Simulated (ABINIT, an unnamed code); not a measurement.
# Quasiparticle gap of GaP (F-43m) in ABINIT, part 2 of 3

Wanted: ground state, empty states, screening and self-energy for GaP (F-43m).

ABINIT 10.8.3.22 (patched build); PBE and many-body steps on it, plane waves. Known limits of the many-body steps: not at the basis limit; exchange with frozen shells missing; no spin-orbit coupling; coarse k mesh.

So far. Step 2 (Ground state): The gap is indirect, with the least direct gap 0.16 eV higher.

## (3) Bands along the symmetry lines

Level of this step: DFT, PBE, plane waves, norm-conserving pseudopotentials (ABINIT).

Levels along a band path, at the cheap level, show where the edges lie and whether the meshes to come will hold them.

run.abi reads:

```
acell 3*1.0 Angstrom
rprim 
  0.000000000000 2.725250000000 2.725250000000
  2.725250000000 0.000000000000 2.725250000000
  2.725250000000 2.725250000000 0.000000000000
ntypat 2
znucl 31 15
natom 2
typat 1 2
xred 
  0.000000000000 0.000000000000 0.000000000000
  0.250000000000 0.250000000000 0.250000000000
pp_dirpath "pseudos"
pseudos "Ga.upf, P.upf"
ecut 36
iscf -2
irdden 1
kptopt 0
nkpt 50
kpt 
  0.00000000 0.00000000 0.00000000
  -0.06250000 -0.06250000 0.00000000
  -0.12500000 -0.12500000 0.00000000
  -0.18750000 -0.18750000 0.00000000
  -0.25000000 -0.25000000 0.00000000
  -0.31250000 -0.31250000 0.00000000
  -0.37500000 -0.37500000 0.00000000
  -0.43750000 -0.43750000 0.00000000
  -0.50000000 -0.50000000 0.00000000
  -0.48437500 -0.48437500 0.03125000
  -0.46875000 -0.46875000 0.06250000
  -0.45312500 -0.45312500 0.09375000
  -0.43750000 -0.43750000 0.12500000
  -0.42187500 -0.42187500 0.15625000
  -0.40625000 -0.40625000 0.18750000
  -0.39062500 -0.39062500 0.21875000
  -0.37500000 -0.37500000 0.25000000
  -0.37500000 0.00000000 0.37500000
  -0.32812500 0.00000000 0.32812500
  -0.28125000 0.00000000 0.28125000
  -0.23437500 0.00000000 0.23437500
  -0.18750000 0.00000000 0.18750000
  -0.14062500 0.00000000 0.14062500
  -0.09375000 0.00000000 0.09375000
  -0.04687500 0.00000000 0.04687500
  0.00000000 0.00000000 0.00000000
  0.00000000 0.00000000 0.06250000
  0.00000000 0.00000000 0.12500000
  0.00000000 0.00000000 0.18750000
  0.00000000 0.00000000 0.25000000
  0.00000000 0.00000000 0.31250000
  0.00000000 0.00000000 0.37500000
  0.00000000 0.00000000 0.43750000
  -0.00000000 -0.00000000 0.50000000
  -0.06250000 -0.03125000 0.46875000
  -0.12500000 -0.06250000 0.43750000
  -0.18750000 -0.09375000 0.40625000
  -0.25000000 -0.12500000 0.37500000
  -0.31250000 -0.15625000 0.34375000
  -0.37500000 -0.18750000 0.31250000
  -0.43750000 -0.21875000 0.28125000
  -0.50000000 -0.25000000 0.25000000
  -0.50000000 -0.28125000 0.21875000
  -0.50000000 -0.31250000 0.18750000
  -0.50000000 -0.34375000 0.15625000
  -0.50000000 -0.37500000 0.12500000
  -0.50000000 -0.40625000 0.09375000
  -0.50000000 -0.43750000 0.06250000
  -0.50000000 -0.46875000 0.03125000
  -0.50000000 -0.50000000 0.00000000
istwfk *1
nband 16
nbdbuf 2
tolwfr 1e-08
nstep 40
prtwf 0
prtvol 0
indata_prefix "in"
outdata_prefix "out"
tmpdata_prefix "tmp"
```

On the command line:

```bash
$ abinit run.abi > log
```

Numbers of over 12 decimals in the logs are rounded to 6 here.

Output:

```text
.Version 10.8.3.22 of ABINIT. v10.8.2 released Aug 2026.

 Symmetries : space group F-4 3 m (#216); Bravais cF (face-center cubic)
[... echo of the input left out ...]
== DATASET  1 ==================================================================
-   mpi_nproc: 1, omp_nthreads: -1 (-1 if OMP is not activated)

--- !DatasetInfo
iteration_state: {dtset: 1, }
dimensions: {natom: 2, nkpt: 50, mband: 16, nsppol: 1, nspinor: 1, nspden: 1, mpw: 2838, }
cutoff_energies: {ecut:  36.0, pawecutdg:  -1.0, }
electrons: {nelect:   1.80000000E+01, charge:   0.00000000E+00, occopt:   1.00000000E+00, tsmear:   1.00000000E-02, }

 Real(R)+Recip(G) space primitive vectors, cartesian coordinates (Bohr,Bohr^-1):
 R(1)=  0.0000000  5.1499761  5.1499761  G(1)= -0.0970878  0.0970878  0.0970878
 R(2)=  5.1499761  0.0000000  5.1499761  G(2)=  0.0970878 -0.0970878  0.0970878
 R(3)=  5.1499761  5.1499761  0.0000000  G(3)=  0.0970878  0.0970878 -0.0970878
 Unit cell volume ucvol=  2.7317795E+02 bohr^3
 Angles (23,13,12)=  6.00000000E+01  6.00000000E+01  6.00000000E+01 degrees

 getcut: wavevector=  0.0000  0.0000  0.0000  ngfft=  40  40  40
         ecut(hartree)=     36.000   => boxcut(ratio)=   2.03340

--- Pseudopotential description ------------------------------------------------
- Ga Generated using ONCVPSP code by D. R. Hamann
- 31.00000  13.00000  171031                  znucl, zion, pspdat
12 -101130 2 -1 1902                          pspcod,pspxc,lmax,lloc,mmax
     nproj     2     2     2
  pspatm : epsatm=   24.69408211
         --- l  ekb(1:nproj) -->
             0    7.029782    1.144675
             1    6.805229    1.288163
             2   -8.378254   -2.820764
 pspatm: atomic psp has been read  and splines computed

- P Generated using ONCVPSP code by D. R. Hamann
- 15.00000   5.00000  171031                  znucl, zion, pspdat
12 -101130 2 -1 1298                          pspcod,pspxc,lmax,lloc,mmax
     nproj     2     2     2
  pspatm : epsatm=    8.05910421
         --- l  ekb(1:nproj) -->
[...]
pspatm: atomic psp has been read  and splines computed

--------------------------------------------------------------------------------

================================================================================
 prteigrs : about to open file out_EIG
 Non-SCF case, kpt    1 (  0.00000  0.00000  0.00000), residuals and eigenvalues=
  3.83E-09  6.02E-09  2.17E-09  5.46E-09  7.14E-09  2.29E-09  3.97E-09  6.16E-09
  9.12E-09  5.83E-09  2.84E-09  4.97E-09  9.17E-09  2.99E-09  2.25E-06  1.53E-06
 -3.7540E-01 -3.7540E-01 -3.7540E-01 -3.7183E-01 -3.7183E-01 -2.9902E-01
  1.6012E-01  1.6012E-01  1.6012E-01  2.2689E-01  3.0296E-01  3.0296E-01
  3.0296E-01  4.8389E-01  5.1759E-01  5.1759E-01
 Non-SCF case, kpt    2 ( -0.06250 -0.06250  0.00000), residuals and eigenvalues=
  8.14E-09  5.96E-09  7.80E-09  4.25E-09  6.24E-09  2.18E-09  7.89E-09  5.26E-09
[...]
-3.7563E-01 -3.7532E-01 -3.7532E-01 -3.7188E-01 -3.7180E-01 -2.9652E-01
[...]
3.1278E-01  4.9421E-01  4.9794E-01  5.1983E-01
 Non-SCF case, kpt    3 ( -0.12500 -0.12500  0.00000), residuals and eigenvalues=
[...]
3.3762E-01  4.5741E-01  5.2651E-01  5.3018E-01
[...]
Non-SCF case, kpt   49 ( -0.50000 -0.46875  0.03125), residuals and eigenvalues=
[...]
Non-SCF case, kpt   50 ( -0.50000 -0.50000  0.00000), residuals and eigenvalues=
[...]
-3.7971E-01 -3.7315E-01 -3.7301E-01 -3.7301E-01 -3.7104E-01 -1.9013E-01
 -8.8115E-02  6.1534E-02  6.1534E-02  2.2085E-01  2.2709E-01  5.4873E-01
[...]
--- !ResultsGS
iteration_state: {dtset: 1, }
comment   : Summary of ground state results
lattice_vectors:
- [  0.0000000,   5.1499761,   5.1499761, ]
- [  5.1499761,   0.0000000,   5.1499761, ]
- [  5.1499761,   5.1499761,   0.0000000, ]
lattice_lengths: [   7.28317,    7.28317,    7.28317, ]
lattice_angles: [ 60.000,  60.000,  60.000, ] # degrees, (23, 13, 12)
lattice_volume:   2.7317795E+02
convergence: {deltae:  0.000E+00, res2:  0.000E+00, residm:  9.976E-09, diffor:  0.000E+00, }
etotal    :  -8.34276425E+01
entropy   :   0.00000000E+00
fermie    :   1.60120980E-01
cartesian_stress_tensor: null
pressure_GPa: null
xred      :
- [  0.0000E+00,   0.0000E+00,   0.0000E+00, Ga]
- [  2.5000E-01,   2.5000E-01,   2.5000E-01,  P]
cartesian_forces: null
force_length_stats: {min: null, max: null, mean: null, }

 Integrated electronic density in atomic spheres:
 ------------------------------------------------
 Atom  Sphere_radius  Integrated_density
[...]
================================================================================

 ----iterations are completed or convergence reached----

 Mean square residual over all n,k,spin=   54.907E-10; max=  99.761E-10
 reduced coordinates (array xred) for    2 atoms
       0.000000000000      0.000000000000      0.000000000000
       0.250000000000      0.250000000000      0.250000000000

 cartesian coordinates (angstrom) at end:
    1      0.000000     0.000000     0.000000
    2      1.362625     1.362625     1.362625
 length scales=  1.889726125908  1.889726125908  1.889726125908 bohr
              =  1.000000000000  1.000000000000  1.000000000000 angstroms
 prteigrs : about to open file out_EIG
 Eigenvalues (hartree) for nkpt=  50  k points:
 kpt#   1, nband= 16, wtk=  1.00000, kpt=  0.0000  0.0000  0.0000 (reduced coord)
[...]
kpt#   2, nband= 16, wtk=  1.00000, kpt= -0.0625 -0.0625  0.0000 (reduced coord)
[...]
kpt#   3, nband= 16, wtk=  1.00000, kpt= -0.1250 -0.1250  0.0000 (reduced coord)
[...]
kpt#  49, nband= 16, wtk=  1.00000, kpt= -0.5000 -0.4687  0.0313 (reduced coord)
[...]
kpt#  50, nband= 16, wtk=  1.00000, kpt= -0.5000 -0.5000  0.0000 (reduced coord)
  -0.37971   -0.37315   -0.37301   -0.37301   -0.37104   -0.19013   -0.08812    0.06153
   0.06153    0.22085    0.22709    0.54873    0.54873    0.57118    0.61281    0.63428

== END DATASET(S) ==============================================================
================================================================================

 -outvars: echo values of variables after computation  --------
            nband          16
             nkpt          50
          spgroup         216
 [... the other variables as echoed above ...]

 Calculation completed.
```

Hardware: 1 MPI rank of Arm Neoverse V2, shared host.

Numbers from this step:

| Item | Value |
| --- | --- |
| gap | 1.593 eV |
| k of the valence top | 0, 0, 0 |
| k of the conduction bottom | -0.4375, -0.4375, 0 |
| least direct gap | 1.817 eV |

The gap is 1.593 eV, −0.060 eV from the run before at this level.

Electronic bands along the path, in eV, zero at the top of the highest filled band:

```csv
point,band 6,band 7,band 8,band 9,band 10,band 11,band 12,band 13
Γ,-12.49,0.00,0.00,0.00,1.82,3.89,3.89,3.89
X,-9.53,-6.75,-2.68,-2.68,1.65,1.82,10.57,10.57
U,-9.57,-6.55,-3.94,-2.25,2.19,4.80,8.23,8.26
jump to K,-9.57,-6.55,-3.94,-2.25,2.19,4.80,8.23,8.26
Γ,-12.49,0.00,0.00,0.00,1.82,3.89,3.89,3.89
L,-10.43,-6.63,-1.12,-1.12,1.67,4.72,4.72,8.29
W,-9.44,-6.55,-3.58,-3.42,4.70,4.86,6.10,6.15
X,-9.53,-6.75,-2.68,-2.68,1.65,1.82,10.57,10.57
```

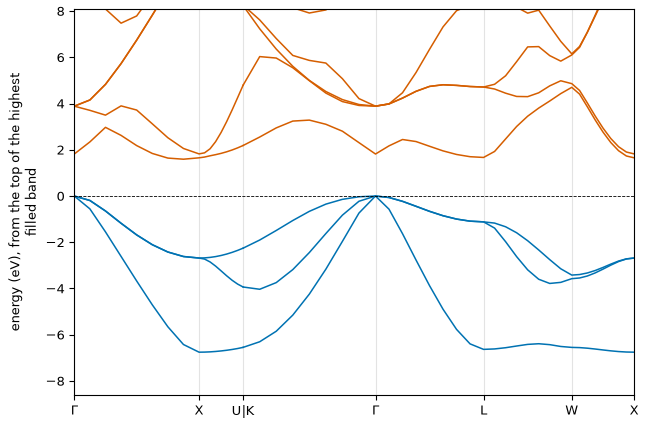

Electronic bands along the path; lines of filled and empty bands in two colours.

## (4) Empty states on the mesh, 4×4×4 mesh, 40 bands

The sums over transitions need many empty states on a uniform mesh; this step solves for them.

run.abi reads:

```
acell 3*1.0 Angstrom
rprim 
  0.000000000000 2.725250000000 2.725250000000
  2.725250000000 0.000000000000 2.725250000000
  2.725250000000 2.725250000000 0.000000000000
ntypat 2
znucl 31 15
natom 2
typat 1 2
xred 
  0.000000000000 0.000000000000 0.000000000000
  0.250000000000 0.250000000000 0.250000000000
pp_dirpath "pseudos"
pseudos "Ga.upf, P.upf"
ecut 36
ngkpt 4 4 4
nshiftk 1
shiftk 0 0 0
kptopt 1
chksymbreak 0
iscf -2
irdden 1
istwfk *1
nband 40
nbdbuf 4
tolwfr 1e-09
nstep 60
prtvol 0
indata_prefix "in"
outdata_prefix "out"
tmpdata_prefix "tmp"
```

On the command line:

```bash
$ abinit run.abi > log
```

Output:

```text
.Version 10.8.3.22 of ABINIT. v10.8.2 released Aug 2026.

 Symmetries : space group F-4 3 m (#216); Bravais cF (face-center cubic)
[... echo of the input left out ...]
== DATASET  1 ==================================================================
-   mpi_nproc: 1, omp_nthreads: -1 (-1 if OMP is not activated)

--- !DatasetInfo
iteration_state: {dtset: 1, }
dimensions: {natom: 2, nkpt: 8, mband: 40, nsppol: 1, nspinor: 1, nspden: 1, mpw: 2832, }
cutoff_energies: {ecut:  36.0, pawecutdg:  -1.0, }
electrons: {nelect:   1.80000000E+01, charge:   0.00000000E+00, occopt:   1.00000000E+00, tsmear:   1.00000000E-02, }

 Real(R)+Recip(G) space primitive vectors, cartesian coordinates (Bohr,Bohr^-1):
 R(1)=  0.0000000  5.1499761  5.1499761  G(1)= -0.0970878  0.0970878  0.0970878
 R(2)=  5.1499761  0.0000000  5.1499761  G(2)=  0.0970878 -0.0970878  0.0970878
 R(3)=  5.1499761  5.1499761  0.0000000  G(3)=  0.0970878  0.0970878 -0.0970878
 Unit cell volume ucvol=  2.7317795E+02 bohr^3
 Angles (23,13,12)=  6.00000000E+01  6.00000000E+01  6.00000000E+01 degrees

 getcut: wavevector=  0.0000  0.0000  0.0000  ngfft=  40  40  40
         ecut(hartree)=     36.000   => boxcut(ratio)=   2.03340

--- Pseudopotential description ------------------------------------------------
- Ga Generated using ONCVPSP code by D. R. Hamann
- 31.00000  13.00000  171031                  znucl, zion, pspdat
12 -101130 2 -1 1902                          pspcod,pspxc,lmax,lloc,mmax
     nproj     2     2     2
  pspatm : epsatm=   24.69408211
         --- l  ekb(1:nproj) -->
             0    7.029782    1.144675
             1    6.805229    1.288163
             2   -8.378254   -2.820764
 pspatm: atomic psp has been read  and splines computed

- P Generated using ONCVPSP code by D. R. Hamann
- 15.00000   5.00000  171031                  znucl, zion, pspdat
12 -101130 2 -1 1298                          pspcod,pspxc,lmax,lloc,mmax
     nproj     2     2     2
  pspatm : epsatm=    8.05910421
         --- l  ekb(1:nproj) -->
[...]
pspatm: atomic psp has been read  and splines computed

--------------------------------------------------------------------------------

================================================================================
 prteigrs : about to open file out_EIG
 Non-SCF case, kpt    1 (  0.00000  0.00000  0.00000), residuals and eigenvalues=
  2.90E-10  4.40E-10  9.17E-10  3.36E-10  4.86E-10  1.89E-10  1.79E-10  3.99E-10
  8.61E-10  8.66E-10  3.33E-10  3.30E-10  6.99E-10  3.95E-10  2.41E-10  3.12E-10
  2.49E-10  3.62E-10  7.02E-10  4.62E-10  3.26E-10  5.24E-10  9.60E-10  3.76E-10
[...]
-3.7540E-01 -3.7540E-01 -3.7540E-01 -3.7183E-01 -3.7183E-01 -2.9902E-01
  1.6012E-01  1.6012E-01  1.6012E-01  2.2689E-01  3.0296E-01  3.0296E-01
  3.0296E-01  4.8389E-01  5.1759E-01  5.1759E-01  6.1777E-01  6.1777E-01
  6.1777E-01  7.4223E-01  1.0501E+00  1.0501E+00  1.0501E+00  1.1573E+00
  1.1573E+00  1.1606E+00  1.1606E+00  1.1606E+00  1.2511E+00  1.2511E+00
  1.2511E+00  1.5620E+00  1.5922E+00  1.5922E+00  1.6264E+00  1.6264E+00
  1.6264E+00  1.7321E+00  1.7321E+00  1.7321E+00
 prteigrs : prtvol=0 or 1, do not print more k-points.

--- !ResultsGS
iteration_state: {dtset: 1, }
comment   : Summary of ground state results
lattice_vectors:
- [  0.0000000,   5.1499761,   5.1499761, ]
- [  5.1499761,   0.0000000,   5.1499761, ]
- [  5.1499761,   5.1499761,   0.0000000, ]
lattice_lengths: [   7.28317,    7.28317,    7.28317, ]
lattice_angles: [ 60.000,  60.000,  60.000, ] # degrees, (23, 13, 12)
lattice_volume:   2.7317795E+02
convergence: {deltae:  0.000E+00, res2:  0.000E+00, residm:  9.947E-10, diffor:  0.000E+00, }
etotal    :  -8.34276425E+01
entropy   :   0.00000000E+00
fermie    :   1.60120980E-01
cartesian_stress_tensor: null
pressure_GPa: null
xred      :
- [  0.0000E+00,   0.0000E+00,   0.0000E+00, Ga]
- [  2.5000E-01,   2.5000E-01,   2.5000E-01,  P]
cartesian_forces: null
force_length_stats: {min: null, max: null, mean: null, }

 Integrated electronic density in atomic spheres:
 ------------------------------------------------
 Atom  Sphere_radius  Integrated_density
[...]
================================================================================

 ----iterations are completed or convergence reached----

 Mean square residual over all n,k,spin=   51.354E-11; max=  99.474E-11
 reduced coordinates (array xred) for    2 atoms
       0.000000000000      0.000000000000      0.000000000000
       0.250000000000      0.250000000000      0.250000000000

 cartesian coordinates (angstrom) at end:
    1      0.000000     0.000000     0.000000
    2      1.362625     1.362625     1.362625
 length scales=  1.889726125908  1.889726125908  1.889726125908 bohr
              =  1.000000000000  1.000000000000  1.000000000000 angstroms
 prteigrs : about to open file out_EIG
 Eigenvalues (hartree) for nkpt=   8  k points:
 kpt#   1, nband= 40, wtk=  0.01563, kpt=  0.0000  0.0000  0.0000 (reduced coord)
[...]
1.15726    1.16059    1.16059    1.16059    1.25113    1.25113    1.25113    1.56198
   1.59224    1.59224    1.62637    1.62637    1.62637    1.73208    1.73208    1.73210
 prteigrs : prtvol=0 or 1, do not print more k-points.

== END DATASET(S) ==============================================================
================================================================================

 -outvars: echo values of variables after computation  --------
            nband          40
             nkpt           8
          spgroup         216
 [... the other variables as echoed above ...]

 Calculation completed.
```

Numbers from this step:

| Property | Result |
| --- | --- |
| gap | 1.653 eV |
| k of the valence top | 0, 0, 0 |
| k of the conduction bottom | 0.5, 0.5, 0 |
| least direct gap | 1.817 eV |
| k points computed | 8 |
| lowest point of the top converged band, above the valence top | 36.05 eV |

On this mesh the gap is 1.653 eV.

## (5) Screening, 4×4×4 mesh, 36 bands, screening to 98 eV

The RPA dielectric matrix is built and inverted for each q.

This step: RPA screening on PBE, plane waves, norm-conserving pseudopotentials.

run.abi: that of step 4 with these lines changed.

```diff
@@ -20,10 +20,11 @@
 chksymbreak 0
-iscf -2
-irdden 1
 istwfk *1
-nband 40
-nbdbuf 4
-tolwfr 1e-09
-nstep 60
-prtvol 0
+occopt 1
+irdwfk 1
+optdriver 3
+nband 36
+ecuteps 3.6
+inclvkb 2
+awtr 1
+symchi 1
 indata_prefix "in"
```

On the command line:

```bash
$ abinit run.abi > log
```

Output:

```text
.Version 10.8.3.22 of ABINIT. v10.8.2 released Aug 2026.

 Symmetries : space group F-4 3 m (#216); Bravais cF (face-center cubic)
[... echo of the input left out ...]
== DATASET  1 ==================================================================
-   mpi_nproc: 1, omp_nthreads: -1 (-1 if OMP is not activated)

--- !DatasetInfo
iteration_state: {dtset: 1, }
dimensions: {natom: 2, nkpt: 8, mband: 36, nsppol: 1, nspinor: 1, nspden: 1, mpw: 2832, }
cutoff_energies: {ecut:  36.0, pawecutdg:  -1.0, }
electrons: {nelect:   1.80000000E+01, charge:   0.00000000E+00, occopt:   1.00000000E+00, tsmear:   1.00000000E-02, }

 SCREENING: Calculation of the susceptibility and dielectric matrices

 Based on a program developped by R.W. Godby, V. Olevano, G. Onida, and L. Reining.
 Incorporated in ABINIT by V. Olevano, G.-M. Rignanese, and M. Torrent.
.Using double precision arithmetic ; gwpc =  8

[... cell and pseudopotentials left out ...]
--------------------------------------------------------------------------------

 ==== K-mesh for the wavefunctions ====
 Number of points in the irreducible wedge :     8
[... list of points left out ...]
 Together with 24 symmetry operations and time-reversal symmetry
 yields    64 points in the full Brillouin Zone.

 ==== Q-mesh for the screening function ====
 Number of points in the irreducible wedge :     8
[... list of points left out ...]
 Together with 24 symmetry operations and time-reversal symmetry
 yields    64 points in the full Brillouin Zone.

 setmesh: FFT mesh size selected  =    25x   25x   25
          total number of points  =        15625

 vcoul_init : cutoff-mode = AUXILIARY_FUNCTION
 q-points for optical limit:   1
     1)      0.000010    0.000020    0.000030

- screening: taking advantage of time-reversal symmetry
- Maximum band index for partially occupied states nbvw = 9
- Remaining bands to be divided among processors   nbcw = 27
- Number of bands treated by each node ~27

 Number of electrons calculated from density =   18.0000; Expected =   18.0000
 average of density, n =  0.065891
 r_s =    1.5359
 omega_plasma =   24.7610 [eV]

 calculating chi0 at frequencies [eV] :
  1    0.000000E+00    0.000000E+00
  2    0.000000E+00    2.476105E+01

--------------------------------------------------------------------------------
  q-point number  1        q = ( 0.000000, 0.000000, 0.000000) [r.l.u.]
--------------------------------------------------------------------------------
[... chi0 elements left out ...]
 For q-point:  0.000010 0.000020 0.000030
  dielectric constant =  17.9548
  dielectric constant without local fields =  19.5424

  Average fulfillment of the sum rule on Im[epsilon] for q-point    1 :     35.93  [%]
[... wings left out ...]
  q-point number  2        q = ( 0.250000, 0.000000, 0.000000) [r.l.u.]
--------------------------------------------------------------------------------
[... chi0 elements left out ...]
  Average fulfillment of the sum rule on Im[epsilon] for q-point    2 :     48.84  [%]

 [... 6 further q-points ...]
```

This step gave:

* ε∞ with local fields, on this mesh, along the program's q direction: 17.95
* the same without local fields: 19.54
* plasma frequency: 24.76 eV
* plane waves in the screening matrix: 89

Local fields lower ε∞ by 8 %. On a Γ-centred mesh this coarse the value itself is usually too large, while a short band sum pulls it down.

(Part 2 of 3 ends here.)

[Paths, hosts, dates, memory and timing lines, banners, echoed tables and standing remarks are left out of the program output.]

[Logs are printed without paths, hosts, clocks, repeated set-up lines and the standing remarks that a program may print on its own settings, such as how far it seeks lower states.]

[Runs of the session that timed out or met a known fault of the program may be left out.]

[Hosts, paths, dates, database ids (printed as entryN), source tags and the programs' standing remarks are cut or masked in the printed files.]

[G0W0 gaps are taken among the corrected bands and points alone; a level outside them can change the order at an edge.]

[Where the unnamed code stands beside ABINIT at settings called matched, ABINIT's density can come from a denser mesh and the files from another edition; pairs whose starting gaps differed by over 0.03 eV were left out, so agreement reads better than it is.]
